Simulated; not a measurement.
# ZnO: how pressure changes the gap

Zincite (ZnO) in the hexagonal space group P6₃mc; a = 3.249 Å and c = 5.206 Å. The cell was relaxed at a row of set volumes; bands by the unnamed code with PBE.

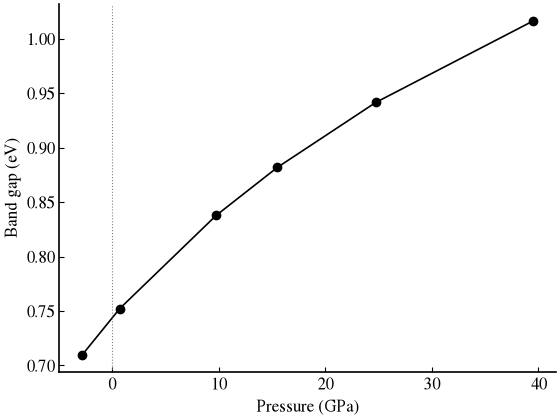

Near zero pressure the gap widens by about 12 meV/GPa. At 39.5 GPa it has come to 1.02 eV. The curve flattens towards high pressure. Negative pressure stands for a crystal that is stretched. The gap itself is probably too small, as PBE gaps mostly are.

Values given without a source come from calculations.

Measured cost of this study's runs, whether or not they are used above (unnamed code, PBE, ZnO, 4 atoms, cutoff 420 eV), all on 4 threads of Arm Neoverse V1, shared host:

| run | k-mesh | dense mesh | runs | wall time |
| --- | --- | --- | --- | --- |
| SCF | 6×6×4 | – | 1 | 0.74 s |
| relaxation of atoms | 9×9×6 | – | 1 | 6.2 s |
| cell relaxation | 9×9×6 | – | 6 | 10 to 12 s each |
| SCF, dense-mesh levels and bands, from a saved state | 9×9×6 | 18×18×8 | 6 | 6.3 to 7.1 s each |
| SCF and states at listed k-points, from a saved state | 9×9×6 | – | 6 | 3.8 to 4.6 s each |
